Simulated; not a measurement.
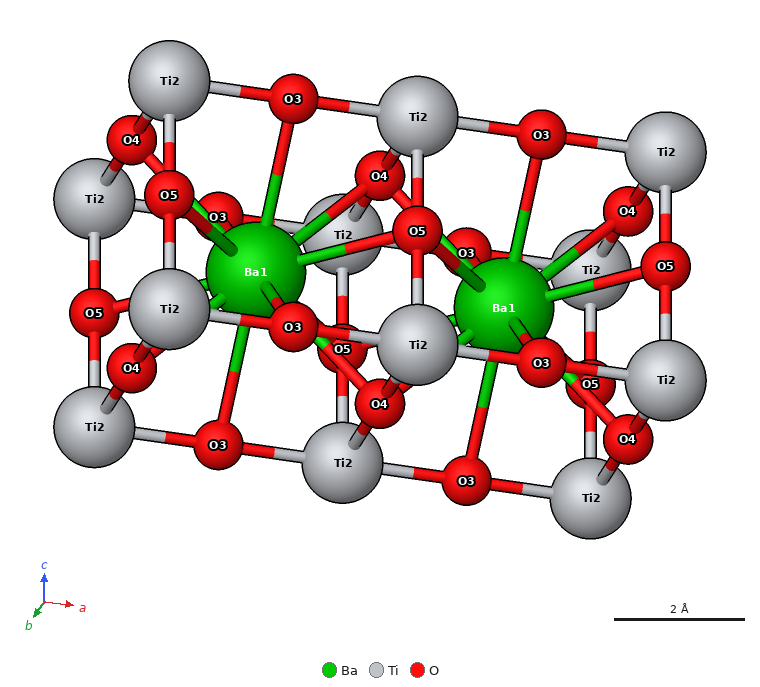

*The input geometry (ball-and-stick view of the cell of the calculation, repeated 2 × 1 × 1, seen at an oblique angle; atoms are numbered from 1 in the order of the input).*

## Geometry relaxation, with input and output: BaTiO3 (part 1 of 2)

System: BaTiO3 (Pm-3m, 5 atoms in the cell).
Method: DFT, PBE, plane waves, PAW, no spin polarisation.

The structure derives from an entry of the Crystallography Open Database. Figures and captions count atoms from 1; the log counts them from 0 in places.

Input
```yaml
crystal:
  lattice:
    - [4.006, 0.0, 0.0]
    - [0.0, 4.006, 0.0]
    - [0.0, 0.0, 4.006]
  atoms:
    - { symbol: Ba, position: [0.5, 0.5, 0.5] }
    - { symbol: Ti, position: [0.0, 0.0, 0.0] }
    - { symbol: O, position: [0.5, 0.0, 0.0] }
    - { symbol: O, position: [0.0, 0.5, 0.0] }
    - { symbol: O, position: [0.0, 0.0, 0.5] }
basis:
  ecutwfc: 240.0
kpoints:
  mp_grid: { grid: [8, 8, 8] }
hamiltonian:
  xc: pbe
scf:
  occupations: { method: gaussian, width: 0.02 }
output:
  forces: true
  stress: true
  eigenvalues: true
  write_density: true
  write_potential: true
  elf: true
  volumetric_format: npy
relax:
  adjacent_minimum: "off"
  f_tol: 0.005
  max_steps: 80
  cell: { stress_tol: 0.05 }
```

Machine: 1 thread of Intel Xeon (Granite Rapids), 192 GiB of memory available, shared host.

Run as:
```bash
dft run input.yaml --threads 1 --pin off --max-ram 2560MiB --backend cpu --events-out ev --progress --plain --runs-dir out
```

Log
```
Warning: basis.ecutwfc = 240 eV is below the records' recommended 420 eV, and the density's cutoff is lower with it unless basis.ecutrho_ratio is high enough to keep the records' density cutoff: compare with a run at a higher cutoff
Engine: dft, x86_64-unknown-linux-gnu
Pseudopotentials: kind: paw
Pseudopotential: Ba, paw, valence charge 10, recommended cutoff 420 eV (normal), Ba.paw
Pseudopotential: Ti, paw, valence charge 12, recommended cutoff 420 eV (normal), Ti.paw
Pseudopotential: O, paw, valence charge 6, recommended cutoff 420 eV (normal), O.paw
Functional definition: PBE
  parameter kappa = 0.804
  parameter beta = 0.06672455060314922
  exchange = pbe_x(kappa = kappa, mu = beta*pi^2/3)
  correlation = pbe_c(beta = beta)
Crystal: 5 atoms, lattice volume = 64.288 Å³
Basis set: ecut = 240 eV, 515 PW (Γ), exchange–correlation on 48×48×48 points (8 copies of the dense FFT grid, shifted against one another)
Bands: 25, of which v1, the nominal top of the filled ones, is band 20 counted from 1 (19 counted from 0)
Symmetry: 48 space group operations
Space group: Pm-3m (ITA 221), of the structure as read, at distance tolerance 4.0e-5 Å
k-points: 35 of 512
Non-local potential: Ba, projectors of the file, l = 0: 3, l = 1: 2, l = 2: 2, l = 3: 2
Non-local potential: Ti, projectors of the file, l = 0: 3, l = 1: 2, l = 2: 3, l = 3: 1
Non-local potential: O, projectors of the file, l = 0: 2, l = 1: 2, l = 2: 1
PAW form: soft (Blöchl's): semilocal exchange-correlation on the pseudo side does not see the compensation charge
PAW one-centre angular grid: Ba, 194 points (default); XC on 64 Gauss nodes
PAW one-centre angular grid: Ti, 590 points (default); XC on 64 Gauss nodes
PAW one-centre angular grid: O, 110 points (default); XC on 64 Gauss nodes
Initial density: superposition of atomic densities (neutral atoms: chi_scale 0, normalization atom), corrected by the library's trained network
Initial wavefunctions: pseudopotential atomic-orbital guess
Functional: x = pbe(κ = 0.804, μ = 0.2195149727645171), c = pbe(β = 0.06672455060314922)
SCF iter   1: F=—  HF=-10151.485118 eV  |F-HF|=—  |Δ(HF+E_count)|=         —  Δρ=6.42e-2  dr2=9.54e-1  ethr=1.77e-3  ⟨swp⟩=6.2  Hψ=4299  notcnv=0
preconditioner: auto → Resta (q_TF=auto, 2.521 Å⁻¹)  ε∞=5.8  [insulator: Δε(μ)=1.724 eV  Ē_g=12.006 eV  σ=0.020 eV  W_gap=1.00  n_scr=18 (ndim 8)  ℏωp=26.2 eV  f_vac=0.000  D(μ)=0.00/eV (n_scr^D=0)  ε∞_Penn≈5.8]
SCF iter   2: F=—  HF=-10151.193443 eV  |F-HF|=—  |Δ(HF+E_count)|=   2.92e-1  Δρ=2.24e-2  dr2=6.64e-2  ethr=1.77e-3  ⟨swp⟩=2.1  Hψ=1803  notcnv=0  defer=35
SCF iter   3: F=—  HF=-10151.206415 eV  |F-HF|=—  |Δ(HF+E_count)|=   1.30e-2  Δρ=6.90e-3  dr2=1.05e-2  ethr=1.66e-4  ⟨swp⟩=2.0  Hψ=1504  notcnv=0  defer=35
SCF iter   4: F=—  HF=-10151.208991 eV  |F-HF|=—  |Δ(HF+E_count)|=   2.58e-3  Δρ=3.83e-4  dr2=3.98e-5  ethr=2.61e-5  ⟨swp⟩=2.1  Hψ=1287  notcnv=0  defer=35
SCF iter   5: F=—  HF=-10151.205207 eV  |F-HF|=—  |Δ(HF+E_count)|=   3.78e-3  Δρ=4.74e-5  dr2=9.72e-7  ethr=9.94e-8  ⟨swp⟩=2.0  Hψ=1469  notcnv=0  defer=35
SCF iter   6: F=-10151.205206 eV  HF=-10151.205206 eV  |F-HF|=3.67e-8  |Δ(HF+E_count)|=   4.07e-8  Δρ=9.40e-6  dr2=8.91e-8  ethr=2.50e-10  ⟨swp⟩=11.6  Hψ=5856  notcnv=0
SCF 1 converged in 6 iterations: F = -10151.205206 eV  dr2 = 8.91e-8
  greatest PAW one-centre occupation: 1.032 electrons in one spin orbital (limit 2), on the Ti atom at site 1 (counted from 0), in its partial waves of l = 1
relax step   1: F+E_penalty+E_count = -10151.20520644 eV  Δ(F+E_penalty+E_count) = +0.000e0 eV  max|allowed force component| = 9.387e-30 eV/Å  Δτ_max = 0.0000 Å  P = -3.816 GPa  Ω = 64.288 Å³  (6 SCF iters, dr2 threshold 1.00e-7 eV, accepted)
Crystal: 5 atoms, lattice volume = 62.774 Å³
Initial density: handed on by an earlier stage of this run
Initial wavefunctions: those handed on with the density
iter 1 solved again at ethr=3.19e-5 eV; its pass at ethr=3.10e-3 eV (dr2=1.27e-2 eV) is discarded
SCF iter   1: F=—  HF=-10152.034705 eV  |F-HF|=—  |Δ(HF+E_count)|=         —  Δρ=6.05e-3  dr2=1.30e-2  ethr=3.19e-5  ⟨swp⟩=1.0  Hψ=4593  notcnv=0
preconditioner: auto → Resta (q_TF=auto, 2.531 Å⁻¹)  ε∞=5.9  [insulator: Δε(μ)=1.994 eV  Ē_g=12.027 eV  σ=0.020 eV  W_gap=1.00  n_scr=18 (ndim 8)  ℏωp=26.5 eV  f_vac=0.000  D(μ)=0.00/eV (n_scr^D=0)  ε∞_Penn≈5.9]
SCF iter   2: F=—  HF=-10152.030926 eV  |F-HF|=—  |Δ(HF+E_count)|=   3.78e-3  Δρ=1.84e-3  dr2=1.06e-3  ethr=3.19e-5  ⟨swp⟩=2.0  Hψ=1450  notcnv=0
SCF iter   3: F=—  HF=-10152.030806 eV  |F-HF|=—  |Δ(HF+E_count)|=   1.20e-4  Δρ=5.07e-4  dr2=1.08e-4  ethr=2.65e-6  ⟨swp⟩=2.1  Hψ=1389  notcnv=0
SCF iter   4: F=—  HF=-10152.027096 eV  |F-HF|=—  |Δ(HF+E_count)|=   3.71e-3  Δρ=7.87e-5  dr2=1.14e-6  ethr=2.70e-7  ⟨swp⟩=2.1  Hψ=1370  notcnv=0
iter 5 did not close the SCF: its close was put off for the readings that it lacked (scf_convergence_deferred on its scf_iter line)
SCF iter   5: F=-10152.027097 eV  HF=-10152.027097 eV  |F-HF|=3.76e-8  |Δ(HF+E_count)|=   1.02e-6  Δρ=1.27e-5  dr2=8.54e-8  ethr=2.84e-9  ⟨swp⟩=2.3  Hψ=1555  notcnv=0
SCF iter   6: F=-10152.027097 eV  HF=-10152.027097 eV  |F-HF|=7.06e-9  |Δ(HF+E_count)|=   5.95e-8  Δρ=3.60e-6  dr2=6.05e-9  ethr=2.13e-10  ⟨swp⟩=5.0  Hψ=4880  notcnv=0
SCF 2 converged in 6 iterations: F = -10152.027097 eV  dr2 = 6.05e-9
[... from here on the iterations of each SCF are left out, up to the last one ...]
relax step   2: F+E_penalty+E_count = -10152.02709731 eV  Δ(F+E_penalty+E_count) = -8.219e-1 eV  max|allowed force component| = 1.078e-29 eV/Å  Δτ_max = 0.0000 Å  P = +7.922 GPa  Ω = 62.774 Å³  energy of the carried Pulay correction = +8.408e-1 eV  (6 SCF iters, dr2 threshold 5.00e-7 eV, rejected (line search))
Crystal: 5 atoms, lattice volume = 63.788 Å³
preconditioner: auto → Resta (q_TF=auto, 2.524 Å⁻¹)  ε∞=5.9  [insulator: Δε(μ)=1.897 eV  Ē_g=11.925 eV  σ=0.020 eV  W_gap=1.00  n_scr=18 (ndim 8)  ℏωp=26.3 eV  f_vac=0.000  D(μ)=0.00/eV (n_scr^D=0)  ε∞_Penn≈5.9]
SCF 3 converged in 8 iterations: F = -10151.486735 eV  dr2 = 2.38e-12
relax step   3: F+E_penalty+E_count = -10151.48673535 eV  Δ(F+E_penalty+E_count) = -2.815e-1 eV  max|allowed force component| = 3.050e-30 eV/Å  Δτ_max = 0.0000 Å  P = -0.011 GPa  Ω = 63.788 Å³  energy of the carried Pulay correction = +2.755e-1 eV  (8 SCF iters, accepted)
Initial wavefunctions: pseudopotential atomic-orbital guess (no wavefunctions were taken with the density)
preconditioner: auto → Resta (q_TF=auto, 2.524 Å⁻¹)  ε∞=5.9  [insulator: Δε(μ)=1.876 eV  Ē_g=11.936 eV  σ=0.020 eV  W_gap=1.00  n_scr=18 (ndim 8)  ℏωp=26.3 eV  f_vac=0.000  D(μ)=0.00/eV (n_scr^D=0)  ε∞_Penn≈5.9]
SCF 4 converged in 7 iterations: F = -10151.196105 eV  dr2 = 1.87e-12
relax step   4: F+E_penalty+E_count = -10151.19610549 eV  Δ(F+E_penalty+E_count) = +2.906e-1 eV  max|allowed force component| = 2.183e-30 eV/Å  Δτ_max = 0.0000 Å  P = -2.347 GPa  Ω = 63.788 Å³  stress off target by 2.35e0 GPa  SCF on the basis re-selected at this cell (its energy is not comparable with the rows above)  (7 SCF iters)
basis re-selected at this cell: Δ(F+E_penalty+E_count) = +2.906e-1 eV, ΔP = -2.336 GPa vs the last step (what re-selecting the basis moved, of the pressure what is left beyond the Pulay correction that the steps carried, after the strain that the cell walked since its last selection, with what the two solves' SCF thresholds leave and, on support functions, any second-order correction that the steps lacked; it is no measure of the basis error at this ecutwfc). This SCF's stress stands 2.35e0 GPa from its target on what of the cell is left free (relax.cell.stress_tol is 5.00e-2 GPa) and its largest allowed force component is 2.18e-30 eV/Å (relax.f_tol is 5.00e-3 eV/Å): not within both, so this SCF does not close the relaxation
Crystal: 5 atoms, lattice volume = 63.482 Å³
preconditioner: auto → Resta (q_TF=auto, 2.526 Å⁻¹)  ε∞=5.9  [insulator: Δε(μ)=1.897 eV  Ē_g=11.960 eV  σ=0.020 eV  W_gap=1.00  n_scr=18 (ndim 8)  ℏωp=26.4 eV  f_vac=0.000  D(μ)=0.00/eV (n_scr^D=0)  ε∞_Penn≈5.9]
SCF 5 converged in 6 iterations: F = -10151.368065 eV  dr2 = 2.19e-10
relax step   5: F+E_penalty+E_count = -10151.36806497 eV  Δ(F+E_penalty+E_count) = -1.720e-1 eV  max|allowed force component| = 2.248e-30 eV/Å  Δτ_max = 0.0000 Å  P = -0.698 GPa  Ω = 63.482 Å³  energy of the carried Pulay correction = +1.691e-1 eV  (6 SCF iters, dr2 threshold 5.00e-7 eV, accepted)
Crystal: 5 atoms, lattice volume = 63.354 Å³
preconditioner: auto → Resta (q_TF=auto, 2.527 Å⁻¹)  ε∞=5.9  [insulator: Δε(μ)=1.897 eV  Ē_g=11.974 eV  σ=0.020 eV  W_gap=1.00  n_scr=18 (ndim 8)  ℏωp=26.4 eV  f_vac=0.000  D(μ)=0.00/eV (n_scr^D=0)  ε∞_Penn≈5.9]
SCF 6 converged in 6 iterations: F = -10151.439253 eV  dr2 = 4.77e-11
relax step   6: F+E_penalty+E_count = -10151.43925295 eV  Δ(F+E_penalty+E_count) = -7.119e-2 eV  max|allowed force component| = 3.208e-30 eV/Å  Δτ_max = 0.0000 Å  P = +0.001 GPa  Ω = 63.354 Å³  energy of the carried Pulay correction = +2.400e-1 eV  (6 SCF iters, dr2 threshold 5.00e-7 eV, accepted)
preconditioner: auto → Resta (q_TF=auto, 2.527 Å⁻¹)  ε∞=5.8  [insulator: Δε(μ)=1.894 eV  Ē_g=11.986 eV  σ=0.020 eV  W_gap=1.00  n_scr=18 (ndim 8)  ℏωp=26.4 eV  f_vac=0.000  D(μ)=0.00/eV (n_scr^D=0)  ε∞_Penn≈5.8]
SCF 7 converged in 7 iterations: F = -10151.179774 eV  dr2 = 2.44e-12
relax step   7: F+E_penalty+E_count = -10151.17977353 eV  Δ(F+E_penalty+E_count) = +2.595e-1 eV  max|allowed force component| = 3.090e-30 eV/Å  Δτ_max = 0.0000 Å  P = -0.860 GPa  Ω = 63.354 Å³  stress off target by 8.60e-1 GPa  SCF on the basis re-selected at this cell (its energy is not comparable with the rows above)  (7 SCF iters)
basis re-selected at this cell: Δ(F+E_penalty+E_count) = +2.595e-1 eV, ΔP = -0.861 GPa vs the last step (what re-selecting the basis moved, of the pressure what is left beyond the Pulay correction that the steps carried, after the strain that the cell walked since its last selection, with what the two solves' SCF thresholds leave and, on support functions, any second-order correction that the steps lacked; it is no measure of the basis error at this ecutwfc). This SCF's stress stands 8.60e-1 GPa from its target on what of the cell is left free (relax.cell.stress_tol is 5.00e-2 GPa) and its largest allowed force component is 3.09e-30 eV/Å (relax.f_tol is 5.00e-3 eV/Å): not within both, so this SCF does not close the relaxation
Crystal: 5 atoms, lattice volume = 63.196 Å³
preconditioner: auto → Resta (q_TF=auto, 2.528 Å⁻¹)  ε∞=5.9  [insulator: Δε(μ)=1.909 eV  Ē_g=11.998 eV  σ=0.020 eV  W_gap=1.00  n_scr=18 (ndim 8)  ℏωp=26.4 eV  f_vac=0.000  D(μ)=0.00/eV (n_scr^D=0)  ε∞_Penn≈5.9]
SCF 8 converged in 6 iterations: F = -10151.268322 eV  dr2 = 6.04e-11
relax step   8: F+E_penalty+E_count = -10151.26832238 eV  Δ(F+E_penalty+E_count) = -8.855e-2 eV  max|allowed force component| = 2.090e-30 eV/Å  Δτ_max = 0.0000 Å  P = -0.149 GPa  Ω = 63.196 Å³  energy of the carried Pulay correction = +8.805e-2 eV  (6 SCF iters, dr2 threshold 5.00e-7 eV, accepted)
Crystal: 5 atoms, lattice volume = 63.163 Å³
preconditioner: auto → Resta (q_TF=auto, 2.528 Å⁻¹)  ε∞=5.8  [insulator: Δε(μ)=1.907 eV  Ē_g=12.002 eV  σ=0.020 eV  W_gap=1.00  n_scr=18 (ndim 8)  ℏωp=26.4 eV  f_vac=0.000  D(μ)=0.00/eV (n_scr^D=0)  ε∞_Penn≈5.8]
SCF 9 converged in 6 iterations: F = -10151.286705 eV  dr2 = 7.53e-12
relax step   9: F+E_penalty+E_count = -10151.28670458 eV  Δ(F+E_penalty+E_count) = -1.838e-2 eV  max|allowed force component| = 1.214e-29 eV/Å  Δτ_max = 0.0000 Å  P = +0.000 GPa  Ω = 63.163 Å³  energy of the carried Pulay correction = +1.064e-1 eV  (6 SCF iters, accepted)
preconditioner: auto → Resta (q_TF=auto, 2.528 Å⁻¹)  ε∞=5.8  [insulator: Δε(μ)=1.906 eV  Ē_g=12.005 eV  σ=0.020 eV  W_gap=1.00  n_scr=18 (ndim 8)  ℏωp=26.4 eV  f_vac=0.000  D(μ)=0.00/eV (n_scr^D=0)  ε∞_Penn≈5.8]
SCF 10 converged in 7 iterations: F = -10151.182268 eV  dr2 = 9.00e-12
relax step  10: F+E_penalty+E_count = -10151.18226808 eV  Δ(F+E_penalty+E_count) = +1.044e-1 eV  max|allowed force component| = 2.919e-30 eV/Å  Δτ_max = 0.0000 Å  P = -0.294 GPa  Ω = 63.163 Å³  stress off target by 2.94e-1 GPa  SCF on the basis re-selected at this cell (its energy is not comparable with the rows above)  (7 SCF iters)
basis re-selected at this cell: Δ(F+E_penalty+E_count) = +1.044e-1 eV, ΔP = -0.294 GPa vs the last step (what re-selecting the basis moved, of the pressure what is left beyond the Pulay correction that the steps carried, after the strain that the cell walked since its last selection, with what the two solves' SCF thresholds leave and, on support functions, any second-order correction that the steps lacked; it is no measure of the basis error at this ecutwfc). This SCF's stress stands 2.94e-1 GPa from its target on what of the cell is left free (relax.cell.stress_tol is 5.00e-2 GPa) and its largest allowed force component is 2.92e-30 eV/Å (relax.f_tol is 5.00e-3 eV/Å): not within both, so this SCF does not close the relaxation
Crystal: 5 atoms, lattice volume = 63.099 Å³
preconditioner: auto → Resta (q_TF=auto, 2.529 Å⁻¹)  ε∞=5.8  [insulator: Δε(μ)=1.910 eV  Ē_g=12.009 eV  σ=0.020 eV  W_gap=1.00  n_scr=18 (ndim 8)  ℏωp=26.4 eV  f_vac=0.000  D(μ)=0.00/eV (n_scr^D=0)  ε∞_Penn≈5.8]
SCF 11 converged in 6 iterations: F = -10151.218631 eV  dr2 = 1.80e-11
relax step  11: F+E_penalty+E_count = -10151.21863131 eV  Δ(F+E_penalty+E_count) = -3.636e-2 eV  max|allowed force component| = 3.063e-30 eV/Å  Δτ_max = 0.0000 Å  P = -0.041 GPa  Ω = 63.099 Å³  energy of the carried Pulay correction = +3.630e-2 eV  (6 SCF iters, dr2 threshold 2.16e-7 eV, accepted)
preconditioner: auto → Resta (q_TF=auto, 2.529 Å⁻¹)  ε∞=5.8  [insulator: Δε(μ)=1.909 eV  Ē_g=12.012 eV  σ=0.020 eV  W_gap=1.00  n_scr=18 (ndim 8)  ℏωp=26.4 eV  f_vac=0.000  D(μ)=0.00/eV (n_scr^D=0)  ε∞_Penn≈5.8]
SCF 12 converged in 6 iterations: F = -10151.174186 eV  dr2 = 1.37e-11
relax step  12: F+E_penalty+E_count = -10151.17418596 eV  Δ(F+E_penalty+E_count) = +4.445e-2 eV  max|allowed force component| = 2.616e-30 eV/Å  Δτ_max = 0.0000 Å  P = -0.095 GPa  Ω = 63.099 Å³  stress off target by 9.52e-2 GPa  SCF on the basis re-selected at this cell (its energy is not comparable with the rows above)  (6 SCF iters)
basis re-selected at this cell: Δ(F+E_penalty+E_count) = +4.445e-2 eV, ΔP = -0.055 GPa vs the last step (what re-selecting the basis moved, of the pressure what is left beyond the Pulay correction that the steps carried, after the strain that the cell walked since its last selection, with what the two solves' SCF thresholds leave and, on support functions, any second-order correction that the steps lacked; it is no measure of the basis error at this ecutwfc). This SCF's stress stands 9.52e-2 GPa from its target on what of the cell is left free (relax.cell.stress_tol is 5.00e-2 GPa) and its largest allowed force component is 2.62e-30 eV/Å (relax.f_tol is 5.00e-3 eV/Å): not within both, so this SCF does not close the relaxation
Crystal: 5 atoms, lattice volume = 63.072 Å³
preconditioner: auto → Resta (q_TF=auto, 2.529 Å⁻¹)  ε∞=5.8  [insulator: Δε(μ)=1.911 eV  Ē_g=12.014 eV  σ=0.020 eV  W_gap=1.00  n_scr=18 (ndim 8)  ℏωp=26.4 eV  f_vac=0.000  D(μ)=0.00/eV (n_scr^D=0)  ε∞_Penn≈5.8]
SCF 13 converged in 6 iterations: F = -10151.188944 eV  dr2 = 5.72e-12
relax step  13: F+E_penalty+E_count = -10151.18894439 eV  Δ(F+E_penalty+E_count) = -1.476e-2 eV  max|allowed force component| = 1.315e-29 eV/Å  Δτ_max = 0.0000 Å  P = +0.008 GPa  Ω = 63.072 Å³  energy of the carried Pulay correction = +1.475e-2 eV  (6 SCF iters, accepted)
SCF 14 converged in 10 iterations: F = -10151.188944 eV  dr2 = 5.95e-13
relax step  14: F+E_penalty+E_count = -10151.18894439 eV  Δ(F+E_penalty+E_count) = -1.819e-12 eV  max|allowed force component| = 2.850e-29 eV/Å  Δτ_max = 0.0000 Å  P = -0.070 GPa  Ω = 63.072 Å³  stress off target by 7.05e-2 GPa  SCF on the basis re-selected at this cell (its energy is not comparable with the rows above)  (10 SCF iters)
basis re-selected at this cell: Δ(F+E_penalty+E_count) = -1.819e-12 eV, ΔP = -0.079 GPa vs the last step (what re-selecting the basis moved, of the pressure what is left beyond the Pulay correction that the steps carried, after the strain that the cell walked since its last selection, with what the two solves' SCF thresholds leave and, on support functions, any second-order correction that the steps lacked; it is no measure of the basis error at this ecutwfc). This SCF's stress stands 7.05e-2 GPa from its target on what of the cell is left free (relax.cell.stress_tol is 5.00e-2 GPa) and its largest allowed force component is 2.85e-29 eV/Å (relax.f_tol is 5.00e-3 eV/Å): not within both, so this SCF does not close the relaxation
Crystal: 5 atoms, lattice volume = 63.054 Å³
preconditioner: auto → Resta (q_TF=auto, 2.529 Å⁻¹)  ε∞=5.8  [insulator: Δε(μ)=1.912 eV  Ē_g=12.016 eV  σ=0.020 eV  W_gap=1.00  n_scr=18 (ndim 8)  ℏωp=26.5 eV  f_vac=0.000  D(μ)=0.00/eV (n_scr^D=0)  ε∞_Penn≈5.8]
SCF 15 converged in 6 iterations: F = -10151.198989 eV  dr2 = 1.85e-12
relax step  15: F+E_penalty+E_count = -10151.19898922 eV  Δ(F+E_penalty+E_count) = -1.004e-2 eV  max|allowed force component| = 6.482e-30 eV/Å  Δτ_max = 0.0000 Å  P = +0.000 GPa  Ω = 63.054 Å³  energy of the carried Pulay correction = +1.004e-2 eV  (6 SCF iters, accepted)
iter 1 solved again at ethr=3.20e-8 eV; its pass at ethr=3.10e-3 eV (dr2=1.28e-5 eV) is discarded
SCF iter   1: F=—  HF=-10151.184640 eV  |F-HF|=—  |Δ(HF+E_count)|=         —  Δρ=1.18e-4  dr2=3.35e-6  ethr=3.20e-8  ⟨swp⟩=3.0  Hψ=6243  notcnv=0
preconditioner: auto → Resta (q_TF=auto, 2.529 Å⁻¹)  ε∞=5.8  [insulator: Δε(μ)=1.911 eV  Ē_g=12.017 eV  σ=0.020 eV  W_gap=1.00  n_scr=18 (ndim 8)  ℏωp=26.5 eV  f_vac=0.000  D(μ)=0.00/eV (n_scr^D=0)  ε∞_Penn≈5.8]
SCF iter   2: F=—  HF=-10151.180742 eV  |F-HF|=—  |Δ(HF+E_count)|=   3.90e-3  Δρ=5.42e-5  dr2=9.52e-7  ethr=8.36e-9  ⟨swp⟩=2.1  Hψ=1578  notcnv=0
SCF iter   3: F=—  HF=-10151.180742 eV  |F-HF|=—  |Δ(HF+E_count)|=   1.20e-7  Δρ=1.14e-5  dr2=7.83e-8  ethr=2.38e-9  ⟨swp⟩=2.0  Hψ=1400  notcnv=0
SCF iter   4: F=—  HF=-10151.180742 eV  |F-HF|=—  |Δ(HF+E_count)|=   1.24e-8  Δρ=5.15e-6  dr2=1.45e-8  ethr=1.96e-10  ⟨swp⟩=2.0  Hψ=1228  notcnv=0
SCF iter   5: F=—  HF=-10151.180742 eV  |F-HF|=—  |Δ(HF+E_count)|=  4.07e-10  Δρ=1.23e-6  dr2=7.72e-10  ethr=3.61e-11  ⟨swp⟩=2.4  Hψ=1098  notcnv=0
SCF iter   6: F=-10151.180742 eV  HF=-10151.180742 eV  |F-HF|=1.82e-11  |Δ(HF+E_count)|=  8.37e-11  Δρ=3.29e-7  dr2=3.88e-11  ethr=1.00e-12  ⟨swp⟩=4.0  Hψ=3751  notcnv=0
SCF 16 converged in 6 iterations: F = -10151.180742 eV  dr2 = 3.88e-11
relax step  16: F+E_penalty+E_count = -10151.18074202 eV  Δ(F+E_penalty+E_count) = +1.825e-2 eV  max|allowed force component| = 3.602e-30 eV/Å  Δτ_max = 0.0000 Å  P = +0.028 GPa  Ω = 63.054 Å³  stress off target by 2.83e-2 GPa  SCF on the basis re-selected at this cell (its energy is not comparable with the rows above)  (6 SCF iters)
```

Run time: the PBE cell relaxation behind this (5 atoms in its input) took 20 s of wall time on one thread of Intel Xeon 6975P-C (Granite Rapids). The machine was shared, so the time is rough. The program was a development build.
